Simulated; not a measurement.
# The false plateau in GW convergence: Bi2Te2Pb2S3 (P-3m1), part 2 of 2

Wanted: the G0W0 gap of Bi2Te2Pb2S3 (P-3m1) over a grid of bands and cutoffs.

G0W0 on PBE, plane waves, PAW; PAW set soft_1. Known limits of the many-body steps: not at the basis limit; model gap, bands may invert with spin-orbit coupling; no spin-orbit coupling; coarse k mesh.

So far. Step 6 (213 empty bands, screening to 150 eV): The G0W0 gap on the mesh is 0.552 eV.

## 7. 1109 empty bands, screening to 150 eV

input.yaml reads:

```yaml
crystal:
  lattice:
    - [4.25788, 0.0, 0.0]
    - [-2.12894, 3.6874322463, 0.0]
    - [0.0, 0.0, 16.9431]
  atoms:
    - { symbol: Bi, position: [0.0, 0.0, 0.19477] }
    - { symbol: Bi, position: [0.0, 0.0, 0.80523] }
    - { symbol: Te, position: [0.3333333333, 0.6666666667, 0.9106] }
    - { symbol: Te, position: [0.6666666667, 0.3333333333, 0.0894] }
    - { symbol: Pb, position: [0.3333333333, 0.6666666667, 0.60123] }
    - { symbol: Pb, position: [0.6666666667, 0.3333333333, 0.39877] }
    - { symbol: S, position: [0.3333333333, 0.6666666667, 0.29817] }
    - { symbol: S, position: [0.6666666667, 0.3333333333, 0.70183] }
    - { symbol: S, position: [0.0, 0.0, 0.5] }
kpoints:
  mp_grid: { grid: [6, 6, 1] }
hamiltonian:
  xc: pbe
  pseudopotentials: { kind: paw, paw: { folder: soft_1 } }
scf:
  occupations: { method: fixed }
gw:
  n_empty_bands: 1109
  ecut_chi: 150
  qp_bands: [v3, c3]
  qp_kpoints: band_edges
  screening: { model: contour_deformation }
```

Run with:

```sh
> dft run input.yaml --threads 2 --pin off --max-ram 92160MiB --backend cuda --events-out ev --progress --plain --runs-dir out --devices 1 --max-vram 13GiB
```

Numbers of over 12 decimals in the logs are rounded to 6 here.

Output:

```text
GPUs: using 1 of 1 available (devices: 1).
[...]
GPU FFT provider: cuFFT
GPU libraries: cuBLAS 13.8.2, cuFFT 12.4.0, cuSOLVER 12.3.4
Crystal: 9 atoms, lattice volume = 266.018 Å³
Basis set: ecut = 420 eV, 5175 PW (Γ)
Bands: 65, of which v1, the nominal top of the filled ones, is band 54 counted from 1 (53 counted from 0)
Symmetry: 12 space group operations
[...]
k-points: 7 of 36
[...]
1    53      7.4605   -16.0613     1.1728   -14.4114  0.7196     7.0208     6.9833  root
[...]
6    54      7.5559   -16.8522     1.3154   -15.0546  0.7175     7.1103     7.0736  root
     6    55     10.0384    -9.0749    -3.5729   -12.5756  0.7474     9.9665     9.9661  root
     6    56     10.0384    -9.0749    -3.5729   -12.5756  0.7474     9.9665     9.9661  root
     6    57     10.3823    -8.7934    -3.7107   -12.4488  0.7472    10.3273    10.3270  root
[key lines of the parts left out:]
SCF converged after 10 iterations
Free energy (F): -65286.060217 eV
Fermi energy:    8.355901 eV
```

It took 61 s on 1 × NVIDIA H100 80GB HBM3 (shared by 6 runs) with 2 threads of AMD EPYC 7R13 (Zen 3), shared host; peak memory 3.4 GiB; 94 s of CPU time.

The G0W0 gap on the mesh is 0.711 eV.

## 8. 604 empty bands, screening to 300 eV

input.yaml: that of step 7 with these lines changed.

```diff
@@ -23,4 +23,4 @@
 gw:
-  n_empty_bands: 1109
-  ecut_chi: 150
+  n_empty_bands: 604
+  ecut_chi: 300
   qp_bands: [v3, c3]
```

Output:

```text
GPUs: using 1 of 1 available (devices: 1).
[...]
GPU FFT provider: cuFFT
GPU libraries: cuBLAS 13.8.2, cuFFT 12.4.0, cuSOLVER 12.3.4
Crystal: 9 atoms, lattice volume = 266.018 Å³
Basis set: ecut = 420 eV, 5175 PW (Γ)
Bands: 65, of which v1, the nominal top of the filled ones, is band 54 counted from 1 (53 counted from 0)
Symmetry: 12 space group operations
[...]
k-points: 7 of 36
[...]
6    53      7.5559   -16.8522     1.4854   -15.0546  0.7174     7.2228     7.2436  root ?
     6    54      7.5559   -16.8522     1.4854   -15.0546  0.7174     7.2228     7.2436  root ?
     6    55     10.0384    -9.0749    -3.4725   -12.5756  0.7474    10.0665    10.0665  root
     6    56     10.0384    -9.0749    -3.4725   -12.5756  0.7474    10.0665    10.0665  root
     6    57     10.3823    -8.7934    -3.6060   -12.4488  0.7471    10.4318    10.4316  root
[key lines of the parts left out:]
SCF converged after 10 iterations
Free energy (F): -65286.060217 eV
Fermi energy:    8.355901 eV
```

Elapsed: 77 s, on 1 × NVIDIA H100 80GB HBM3 (shared by 6 runs) with 2 threads; peak memory 12 GiB; 2 min of CPU time.

The G0W0 gap on the mesh is 0.623 eV.

## 9. The grid

Start PBE, 6×6×1 mesh. Times are wall times on 1 × NVIDIA H100 80GB HBM3 (shared by 6 runs) with 2 threads of AMD EPYC 7R13 (Zen 3), shared host, good to a factor of about two.

```tsv
cutoff (eV)	plane waves at q = 0	bands summed	gap (eV)	Σc valence (eV)	Σc conduction (eV)	time
50	229	267	0.471	1.04	-2.89	14 s
50	229	1163	0.494	0.79	-3.12	75 s
100	615	658	0.597	0.64	-3.17	36 s
100	615	3192	0.679	0.45	-3.27	7.1 min
150	1119	267	0.552	0.94	-2.91	25 s
150	1119	1163	0.711	0.41	-3.28	61 s
300	3107	658	0.623	0.59	-3.19	77 s
```

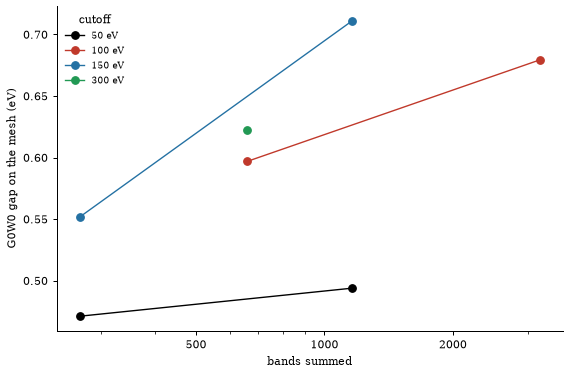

The gap against bands, one line for each screening cutoff.

## 10. Summary of results

| Property | Result |
| --- | --- |
| 267 bands, 50 eV | 0.471 eV |
| 1163 bands, 50 eV | 0.494 eV |
| 658 bands, 100 eV | 0.597 eV |
| 3192 bands, 100 eV | 0.679 eV |
| 267 bands, 150 eV | 0.552 eV |
| 1163 bands, 150 eV | 0.711 eV |
| 658 bands, 300 eV | 0.623 eV |
| estimated limit along the diagonal | 0.86 eV |
| mesh and start | 6×6×1, PBE |

**Reading.** At 50 eV, going from 267 to 1163 bands moves the gap by +0.02 eV. At 100 eV, going from 658 to 3192 bands moves the gap by +0.08 eV. At 150 eV, going from 267 to 1163 bands moves the gap by +0.16 eV. At 267 bands, raising the cutoff from 50 to 150 eV moves it by +0.08 eV. At 1163 bands, raising the cutoff from 50 to 150 eV moves it by +0.22 eV. At 658 bands, raising the cutoff from 100 to 300 eV moves it by +0.03 eV. Along the diagonal, where both rise together, the two highest rungs point to 0.86 eV. Gaps are over the mesh's points; an edge off the mesh would be missed. A low cutoff hides what high bands add, so a band series at one cutoff can look settled before the gap is. The 6×6×1 mesh is coarse for this cell (its supercell is 17 Å along the shortest edge). The RPA ε∞ on it, from the PBE start, is 18.94 and 27.31; such meshes misread the long-range screening, most where the gap is narrow. Where an edge is built on 6p states of lead, bismuth or thallium, scalar-relativistic gaps usually stand too wide, by a few tenths to over one eV. With atoms this heavy and so narrow a gap, spin-orbit coupling can invert the bands. These scalar-relativistic gaps are then model values, not to be set against experiment, and a spin-orbit change taken from DFT can't simply be added. The program marks a band-edge row as in doubt, so the gap is less sure than its digits.

[Paths, hosts, dates, memory and timing lines, banners, echoed tables and standing remarks are left out of the program output.]

[Logs are printed without paths, hosts, clocks, repeated set-up lines and the standing remarks that a program may print on its own settings, such as how far it seeks lower states.]

[Runs of the session that timed out or met a known fault of the program may be left out.]

[Cells called generated may have been cut or substituted from an entry of the Crystallography Open Database or the Materials Project.]

[Hosts, paths, dates, database ids (printed as entryN), source tags and the programs' standing remarks are cut or masked in the printed files.]
